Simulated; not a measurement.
# HfS₂: from ε₂ to the dielectric constant ε∞

HfS₂, trigonal, space group P3̄m1 (No. 164), with a = 3.640 Å and c = 6.056 Å. The response was computed with LDA, from independent transitions between the bands, on a mesh of 9 × 9 × 4 k-points, with Gaussian lines of 0.17 eV full width. The field points across the optic axis.

By the Kramers–Kronig relation, ε₂ at all energies fixes ε₁ at zero, which with the ions held still is ε∞.

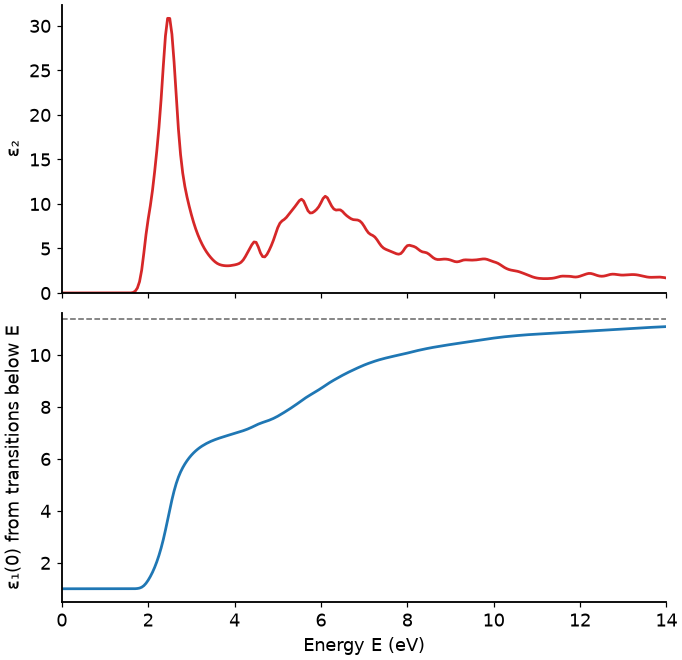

The lower curve adds up the transitions by ε₁(0) = 1 + (2/π) ∫ ε₂(E)/E dE, from zero to the energy on the axis. The dashed line marks where the run's own curve of ε₁ starts, 11.40. Half of what exceeds 1 is reached at 3.0 eV; transitions above 8 eV add 1.33. The integral ends at 11.09, so a small part comes from transitions beyond the plot. Weighted with E instead of 1/E, the same integral counts electrons: up to 14 eV it comes to 13.0 electrons for each HfS₂.

Without local fields ε∞ as a rule comes out larger than with them. Excitons are missing, so measured absorption is stronger near its onset. LDA as a rule gives too small a gap, while the missing spin–orbit coupling, sizeable for Hf, as a rule widens it.

Cost of the run (SCF and optical response, LDA, HfS2, 3 atoms, k-mesh 8×8×4, cutoff 420 eV, dense mesh 9×9×4): 77 s of wall time on 4 threads of Intel Xeon at 2.50GHz (Skylake/Cascade Lake), shared host.
